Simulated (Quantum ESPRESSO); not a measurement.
# Relaxation of cell and atoms, with input and output: Ti (part 1 of 2)

System: Ti (P6₃/mmc, 2 atoms in the cell).
Method: Kohn-Sham DFT of a periodic cell, PBEsol with rVV10, GBRV 1.5 PBEsol, no spin polarisation (Quantum ESPRESSO 7.5).

The structure derives from an entry of the Crystallography Open Database.

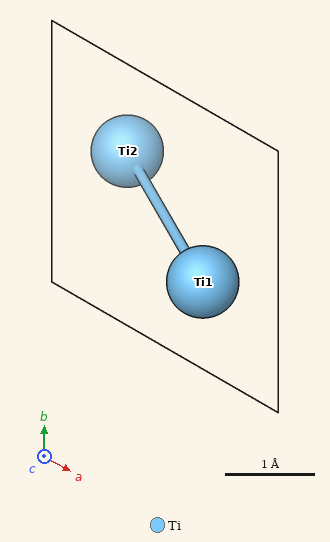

Fig. 1: The input geometry (ball-and-stick view of the cell of the calculation, along the c axis; atoms are numbered from 1 in the order of the input). An atom can appear more than once, as a periodic image. Near neighbours in the periodic cell (some may lie outside the picture): Ti has 12 Ti at 2.89 to 2.95 Å.

Input
```
&CONTROL
  calculation = 'vc-relax'
  prefix = 'pwscf'
  outdir = './tmp'
  pseudo_dir = './pseudo'
  tprnfor = .true.
  tstress = .true.
  disk_io = 'low'
  nstep = 40
  forc_conv_thr = 0.0004
  etot_conv_thr = 1d-05
/
&SYSTEM
  ibrav = 0
  nat = 2
  ntyp = 1
  ecutwfc = 45
  ecutrho = 360
  nbnd = 19
  input_dft = 'sla+pw+psx+psc+vv10'
  occupations = 'smearing'
  smearing = 'fd'
  degauss = 0.00367493
/
&ELECTRONS
  conv_thr = 4d-10
  electron_maxstep = 120
  mixing_beta = 0.5
/
&IONS
  ion_dynamics = 'bfgs'
/
&CELL
  cell_dynamics = 'bfgs'
  press = 0
  press_conv_thr = 0.3
/
ATOMIC_SPECIES
Ti    47.8670 ti_pbesol_v1.4.uspp.F.UPF
CELL_PARAMETERS bohr
   5.5746920676    0.0000000000    0.0000000000
  -2.7873460338    4.8278249489    0.0000000000
   0.0000000000    0.0000000000    8.8439182632
ATOMIC_POSITIONS bohr
Ti     2.7873460341    1.6092749828    6.6329386974
Ti    -0.0000000003    3.2185499661    2.2109795658
K_POINTS automatic
10 10 6 0 0 0
```

Run on 2 threads of Intel Xeon @ 2.70GHz, 189 GiB of memory available, shared host.

Launch command:
```bash
OMP_NUM_THREADS=1 mpirun -n 2 pw.x -nk 2 -in pw.in > pw.out
```

The program's output
```
This program is part of the open-source Quantum ESPRESSO suite
     for quantum simulation of materials; please cite
         "P. Giannozzi et al., J. Phys.:Condens. Matter 21 395502 (2009);
         "P. Giannozzi et al., J. Phys.:Condens. Matter 29 465901 (2017);
         "P. Giannozzi et al., J. Chem. Phys. 152 154105 (2020);
          URL
     in publications or presentations arising from this work. More details at

     IMPORTANT: XC functional enforced from input :
     Exchange-correlation= SLA+PW+PSX+PSC+VV10
                           (   1   4  10   8  26   0   0)
     Any further DFT definition will be discarded
     Please, verify this is what you really want

     Message from routine setup:
     using ibrav=0 with symmetry is DISCOURAGED, use correct ibrav instead

     K-points division:     npool     =       2
     Subspace diagonalization in iterative solution of the eigenvalue problem:
     a serial algorithm will be used

     G-vector sticks info
     --------------------
     sticks:   dense  smooth     PW     G-vecs:    dense   smooth      PW
     Sum         769     379    121                27449     9715    1713

     Using Slab Decomposition

     bravais-lattice index     =            0
     lattice parameter (alat)  =       5.5747  a.u.
     unit-cell volume          =     238.0220 (a.u.)^3
     number of atoms/cell      =            2
     number of atomic types    =            1
     number of electrons       =        24.00
     number of Kohn-Sham states=           19
     kinetic-energy cutoff     =      45.0000  Ry
     charge density cutoff     =     360.0000  Ry
     scf convergence threshold =      4.0E-10
     mixing beta               =       0.5000
     number of iterations used =            8  plain     mixing
     energy convergence thresh.=      1.0E-05
     force convergence thresh. =      4.0E-04
     press convergence thresh. =      3.0E-01
     Exchange-correlation= SLA+PW+PSX+PSC+VV10
                           (   1   4  10   8  26   0   0)
     nstep                     =           40

     celldm(1)=   5.574692  celldm(2)=   0.000000  celldm(3)=   0.000000
     celldm(4)=   0.000000  celldm(5)=   0.000000  celldm(6)=   0.000000

     crystal axes: (cart. coord. in units of alat)
               a(1) = (   1.000000   0.000000   0.000000 )
               a(2) = (  -0.500000   0.866025   0.000000 )
               a(3) = (   0.000000   0.000000   1.586441 )

     reciprocal axes: (cart. coord. in units 2 pi/alat)
               b(1) = (  1.000000  0.577350 -0.000000 )
               b(2) = (  0.000000  1.154701  0.000000 )
               b(3) = (  0.000000 -0.000000  0.630342 )

     PseudoPot. # 1 for Ti read from file:
     ti_pbesol_v1.4.uspp.F.UPF
     Pseudo is Ultrasoft + core correction, Zval = 12.0
     Generated by new atomic code, or converted to UPF format
     Using radial grid of  851 points,  6 beta functions with:
                l(1) =   0
                l(2) =   0
                l(3) =   1
                l(4) =   1
                l(5) =   2
                l(6) =   2
     Q(r) pseudized with  6 coefficients,  rinner =    1.000   1.000   1.000
                                                       1.000   1.000

     atomic species   valence    mass     pseudopotential
     Ti               12.00    47.86700     Ti( 1.00)

     24 Sym. Ops., with inversion, found (12 have fractional translation)

   Cartesian axes

     site n.     atom                  positions (alat units)
         1        Ti     tau(   1) = (   0.5000000   0.2886751   1.1898305  )
         2        Ti     tau(   2) = (  -0.0000000   0.5773503   0.3966102  )

     number of k points=    56  Fermi-Dirac smearing, width (Ry)=  0.0037
                       cart. coord. in units 2pi/alat
        k(    1) = (   0.0000000   0.0000000   0.0000000), wk =   0.0033333
        k(    2) = (   0.0000000   0.0000000   0.1050570), wk =   0.0066667
        k(    3) = (   0.0000000   0.0000000   0.2101140), wk =   0.0066667
        k(    4) = (   0.0000000   0.0000000  -0.3151709), wk =   0.0033333
        k(    5) = (   0.0000000   0.1154701   0.0000000), wk =   0.0200000
        k(    6) = (   0.0000000   0.1154701   0.1050570), wk =   0.0400000
        k(    7) = (   0.0000000   0.1154701   0.2101140), wk =   0.0400000
        k(    8) = (   0.0000000   0.1154701  -0.3151709), wk =   0.0200000
        k(    9) = (   0.0000000   0.2309401   0.0000000), wk =   0.0200000
        k(   10) = (   0.0000000   0.2309401   0.1050570), wk =   0.0400000
        k(   11) = (   0.0000000   0.2309401   0.2101140), wk =   0.0400000
        k(   12) = (   0.0000000   0.2309401  -0.3151709), wk =   0.0200000
        k(   13) = (   0.0000000   0.3464102   0.0000000), wk =   0.0200000
        k(   14) = (   0.0000000   0.3464102   0.1050570), wk =   0.0400000
        k(   15) = (   0.0000000   0.3464102   0.2101140), wk =   0.0400000
        k(   16) = (   0.0000000   0.3464102  -0.3151709), wk =   0.0200000
        k(   17) = (   0.0000000   0.4618802   0.0000000), wk =   0.0200000
        k(   18) = (   0.0000000   0.4618802   0.1050570), wk =   0.0400000
        k(   19) = (   0.0000000   0.4618802   0.2101140), wk =   0.0400000
        k(   20) = (   0.0000000   0.4618802  -0.3151709), wk =   0.0200000
        k(   21) = (   0.0000000  -0.5773503   0.0000000), wk =   0.0100000
        k(   22) = (   0.0000000  -0.5773503   0.1050570), wk =   0.0200000
        k(   23) = (   0.0000000  -0.5773503   0.2101140), wk =   0.0200000
        k(   24) = (   0.0000000  -0.5773503  -0.3151709), wk =   0.0100000
        k(   25) = (   0.1000000   0.1732051   0.0000000), wk =   0.0200000
        k(   26) = (   0.1000000   0.1732051   0.1050570), wk =   0.0400000
        k(   27) = (   0.1000000   0.1732051   0.2101140), wk =   0.0400000
        k(   28) = (   0.1000000   0.1732051  -0.3151709), wk =   0.0200000
        k(   29) = (   0.1000000   0.2886751   0.0000000), wk =   0.0400000
        k(   30) = (   0.1000000   0.2886751   0.1050570), wk =   0.0800000
        k(   31) = (   0.1000000   0.2886751   0.2101140), wk =   0.0800000
        k(   32) = (   0.1000000   0.2886751  -0.3151709), wk =   0.0400000
        k(   33) = (   0.1000000   0.4041452   0.0000000), wk =   0.0400000
        k(   34) = (   0.1000000   0.4041452   0.1050570), wk =   0.0800000
        k(   35) = (   0.1000000   0.4041452   0.2101140), wk =   0.0800000
        k(   36) = (   0.1000000   0.4041452  -0.3151709), wk =   0.0400000
        k(   37) = (   0.1000000   0.5196152   0.0000000), wk =   0.0400000
        k(   38) = (   0.1000000   0.5196152   0.1050570), wk =   0.0800000
        k(   39) = (   0.1000000   0.5196152   0.2101140), wk =   0.0800000
        k(   40) = (   0.1000000   0.5196152  -0.3151709), wk =   0.0400000
        k(   41) = (   0.2000000   0.3464102   0.0000000), wk =   0.0200000
        k(   42) = (   0.2000000   0.3464102   0.1050570), wk =   0.0400000
        k(   43) = (   0.2000000   0.3464102   0.2101140), wk =   0.0400000
        k(   44) = (   0.2000000   0.3464102  -0.3151709), wk =   0.0200000
        k(   45) = (   0.2000000   0.4618802   0.0000000), wk =   0.0400000
        k(   46) = (   0.2000000   0.4618802   0.1050570), wk =   0.0800000
        k(   47) = (   0.2000000   0.4618802   0.2101140), wk =   0.0800000
        k(   48) = (   0.2000000   0.4618802  -0.3151709), wk =   0.0400000
        k(   49) = (   0.2000000   0.5773503   0.0000000), wk =   0.0200000
        k(   50) = (   0.2000000   0.5773503   0.1050570), wk =   0.0400000
        k(   51) = (   0.2000000   0.5773503   0.2101140), wk =   0.0400000
        k(   52) = (   0.2000000   0.5773503  -0.3151709), wk =   0.0200000
        k(   53) = (   0.3000000   0.5196152   0.0000000), wk =   0.0200000
        k(   54) = (   0.3000000   0.5196152   0.1050570), wk =   0.0400000
        k(   55) = (   0.3000000   0.5196152   0.2101140), wk =   0.0400000
        k(   56) = (   0.3000000   0.5196152  -0.3151709), wk =   0.0200000

     Dense  grid:    27449 G-vectors     FFT dimensions: (  36,  36,  54)

     Smooth grid:     9715 G-vectors     FFT dimensions: (  24,  24,  40)

     Check: negative core charge=   -0.000016

     Initial potential from superposition of free atoms

     starting charge      21.9999, renormalised to      24.0000

     negative rho (up, down):  2.107E-03 0.000E+00

Carrying out rVV10 run using the following parameters:
Nqs =      20    Nr_points =    1024   r_max =   100.000
b_value =  6.30000    beta =  0.00901
     q_mesh =  0.00010000  0.00030000  0.00058939  0.00100810
               0.00161396  0.00249058  0.00375900  0.00559430
               0.00824984  0.01209221  0.01765183  0.02569619
               0.03733578  0.05417739  0.07854596  0.11380545
               0.16482331  0.23864234  0.34545298  0.50000000

Gradients computed in Reciprocal space

     Starting wfcs are   20 randomized atomic wfcs

     Self-consistent Calculation

     iteration #  1     ecut=    45.00 Ry     beta= 0.50
     Davidson diagonalization with overlap
     ethr =  1.00E-02,  avg # of iterations =  3.6

     negative rho (up, down):  2.265E-03 0.000E+00

     total energy              =    -237.84115222 Ry
     estimated scf accuracy    <       1.32139211 Ry

     iteration #  2     ecut=    45.00 Ry     beta= 0.50
     Davidson diagonalization with overlap
     ethr =  5.51E-03,  avg # of iterations =  2.7

     negative rho (up, down):  1.843E-03 0.000E+00

     total energy              =    -238.15975936 Ry
     estimated scf accuracy    <       0.01061298 Ry

     iteration #  3     ecut=    45.00 Ry     beta= 0.50
     Davidson diagonalization with overlap
     ethr =  4.42E-05,  avg # of iterations =  4.4

     negative rho (up, down):  1.409E-03 0.000E+00

     total energy              =    -238.16359444 Ry
     estimated scf accuracy    <       0.00333845 Ry

     iteration #  4     ecut=    45.00 Ry     beta= 0.50
     Davidson diagonalization with overlap
     ethr =  1.39E-05,  avg # of iterations =  3.8

     negative rho (up, down):  1.384E-03 0.000E+00

     total energy              =    -238.16442108 Ry
     estimated scf accuracy    <       0.00345627 Ry

     iteration #  5     ecut=    45.00 Ry     beta= 0.50
     Davidson diagonalization with overlap
     ethr =  1.39E-05,  avg # of iterations =  2.3

     negative rho (up, down):  1.375E-03 0.000E+00

     total energy              =    -238.16512964 Ry
     estimated scf accuracy    <       0.00000612 Ry

     iteration #  6     ecut=    45.00 Ry     beta= 0.50
     Davidson diagonalization with overlap
     ethr =  2.55E-08,  avg # of iterations =  4.5

     negative rho (up, down):  1.371E-03 0.000E+00

     total energy              =    -238.16515472 Ry
     estimated scf accuracy    <       0.00000399 Ry

     iteration #  7     ecut=    45.00 Ry     beta= 0.50
     Davidson diagonalization with overlap
     ethr =  1.66E-08,  avg # of iterations =  1.1

     negative rho (up, down):  1.368E-03 0.000E+00

     total energy              =    -238.16515161 Ry
     estimated scf accuracy    <       0.00000692 Ry

     iteration #  8     ecut=    45.00 Ry     beta= 0.50
     Davidson diagonalization with overlap
     ethr =  1.66E-08,  avg # of iterations =  2.2

     negative rho (up, down):  1.367E-03 0.000E+00

     total energy              =    -238.16515230 Ry
     estimated scf accuracy    <       0.00000039 Ry

     iteration #  9     ecut=    45.00 Ry     beta= 0.50
     Davidson diagonalization with overlap
     ethr =  1.63E-09,  avg # of iterations =  3.9

     negative rho (up, down):  1.367E-03 0.000E+00

     total energy              =    -238.16515249 Ry
     estimated scf accuracy    <       0.00000005 Ry

     iteration # 10     ecut=    45.00 Ry     beta= 0.50
     Davidson diagonalization with overlap
     ethr =  2.02E-10,  avg # of iterations =  1.2

     negative rho (up, down):  1.367E-03 0.000E+00

     total energy              =    -238.16515248 Ry
     estimated scf accuracy    <       0.00000002 Ry

[... 47 further cycles ...]
     iteration #  6     ecut=    45.00 Ry     beta= 0.50
     Davidson diagonalization with overlap
     ethr =  6.40E-08,  avg # of iterations =  3.9

     negative rho (up, down):  1.313E-03 0.000E+00

     total energy              =    -238.16996902 Ry
     estimated scf accuracy    <       0.00000017 Ry

     iteration #  7     ecut=    45.00 Ry     beta= 0.50
     Davidson diagonalization with overlap
     ethr =  7.09E-10,  avg # of iterations =  4.2

     negative rho (up, down):  1.311E-03 0.000E+00

     total energy              =    -238.16996840 Ry
     estimated scf accuracy    <       0.00000145 Ry

     iteration #  8     ecut=    45.00 Ry     beta= 0.50
     Davidson diagonalization with overlap
     ethr =  7.09E-10,  avg # of iterations =  4.2

     negative rho (up, down):  1.311E-03 0.000E+00

     total energy              =    -238.16996889 Ry
     estimated scf accuracy    <       0.00000014 Ry

     iteration #  9     ecut=    45.00 Ry     beta= 0.50
     Davidson diagonalization with overlap
     ethr =  5.79E-10,  avg # of iterations =  1.0

     negative rho (up, down):  1.311E-03 0.000E+00

     total energy              =    -238.16996883 Ry
     estimated scf accuracy    <       0.00000013 Ry

     iteration # 10     ecut=    45.00 Ry     beta= 0.50
     Davidson diagonalization with overlap
     ethr =  5.41E-10,  avg # of iterations =  2.0

     negative rho (up, down):  1.311E-03 0.000E+00

     total energy              =    -238.16996885 Ry
     estimated scf accuracy    <          4.2E-09 Ry

     iteration # 11     ecut=    45.00 Ry     beta= 0.50
     Davidson diagonalization with overlap
     ethr =  1.76E-11,  avg # of iterations =  3.9

     negative rho (up, down):  1.311E-03 0.000E+00

     total energy              =    -238.16996885 Ry
     estimated scf accuracy    <          4.1E-11 Ry

     iteration # 12     ecut=    45.00 Ry     beta= 0.50
     Davidson diagonalization with overlap
     ethr =  1.69E-13,  avg # of iterations =  4.1

     negative rho (up, down):  1.311E-03 0.000E+00

     total energy              =    -238.16996885 Ry
     estimated scf accuracy    <          1.1E-10 Ry

     iteration # 13     ecut=    45.00 Ry     beta= 0.50
     Davidson diagonalization with overlap
     ethr =  1.69E-13,  avg # of iterations =  1.0

     negative rho (up, down):  1.311E-03 0.000E+00

     total energy              =    -238.16996885 Ry
     estimated scf accuracy    <          9.3E-11 Ry

     iteration # 14     ecut=    45.00 Ry     beta= 0.50
     Davidson diagonalization with overlap
     ethr =  1.69E-13,  avg # of iterations =  3.5

     negative rho (up, down):  1.311E-03 0.000E+00

     total energy              =    -238.16996885 Ry
     estimated scf accuracy    <          4.7E-12 Ry

     iteration # 15     ecut=    45.00 Ry     beta= 0.50
     Davidson diagonalization with overlap
     ethr =  1.00E-13,  avg # of iterations =  2.0

     negative rho (up, down):  1.311E-03 0.000E+00

     End of self-consistent calculation

          k = 0.0000 0.0000 0.0000 (  1105 PWs)   bands (ev):

   -42.2745 -42.0926 -19.0686 -18.2805 -18.2805 -18.1859 -18.1548 -18.1548
     7.8307  11.3336  14.9928  14.9928  15.1400  15.1645  15.5530  15.5530
    15.9015  15.9015  17.6072

          k = 0.0000 0.0000 0.1081 (  1105 PWs)   bands (ev):

   -42.2625 -42.1050 -19.0119 -18.2721 -18.2721 -18.2478 -18.1633 -18.1633
     8.0790  11.2314  14.7419  14.8835  14.8835  15.0230  15.4137  15.4137
    16.1780  16.1780  17.6229

          k = 0.0000 0.0000 0.2162 (  1128 PWs)   bands (ev):

   -42.2296 -42.1387 -18.8556 -18.4147 -18.2492 -18.2492 -18.1864 -18.1864
     8.7792  10.7347  14.2418  14.6652  14.7962  14.7962  15.1248  15.1248
    16.7175  16.7175  17.5441

          k =-0.0000-0.0000-0.3243 (  1134 PWs)   bands (ev):

   -42.1843 -42.1843 -18.6378 -18.6378 -18.2179 -18.2179 -18.2179 -18.2179
     9.7771   9.7771  14.2921  14.2921  14.8822  14.8822  14.8822  14.8822
    17.2296  17.2296  17.2296

          k = 0.0000 0.1181 0.0000 (  1112 PWs)   bands (ev):

   -42.2619 -42.0878 -19.0416 -18.3351 -18.2987 -18.2115 -18.1976 -18.1617
     8.1251  11.5636  14.5460  14.5812  15.2074  15.3775  15.5215  15.7352
    15.7387  15.7434  17.6976

          k = 0.0000 0.1181 0.1081 (  1119 PWs)   bands (ev):
```

Time and hardware: the Quantum ESPRESSO run behind this (2 atoms in its input) took 2.5 min of wall time on 2 MPI ranks of Intel Xeon at 2.7 GHz. The machine was shared, so the time is rough.
